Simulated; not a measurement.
# SiO₂: crystal structure

SiO₂ (space group I4̄2d, No. 122); a = 4.982 Å and c = 7.336 Å. The picture shows the structure after relaxing cell and atoms with PBEsol.

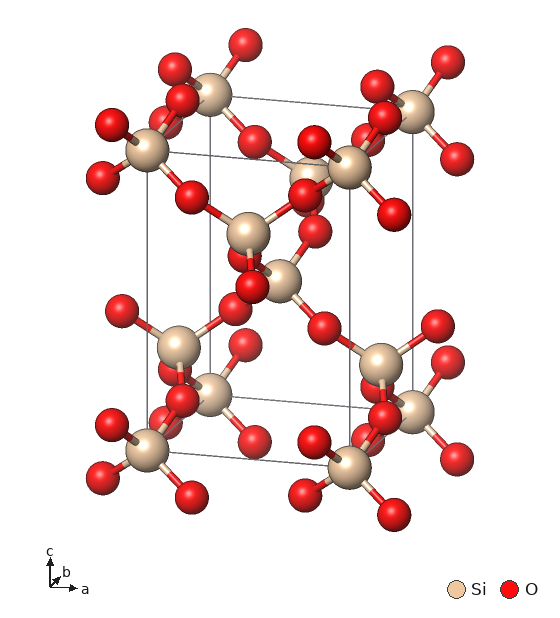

Thin lines mark the conventional cell. Atoms beyond the cell are drawn where they complete the neighbours of those inside.

**By how many O atoms is Si surrounded, and in which shape?** Four O, at the corners of a tetrahedron, 1.62 Å away.

**And seen from O: to which atoms is it bound?** To two Si.

**Which formula do these two numbers give?** Each Si has 4 bonds to O and each O has 2 to Si, so there are 4/2 = 2 O for each Si: SiO₂.

This is not the usual form of SiO₂, which has the space group P3₁21.

Run time: 5.7 s on 8 threads of Arm Neoverse V2, shared host (cell relaxation, PBEsol, SiO2, 6 atoms, k-mesh 6×6×6, cutoff 600 eV).
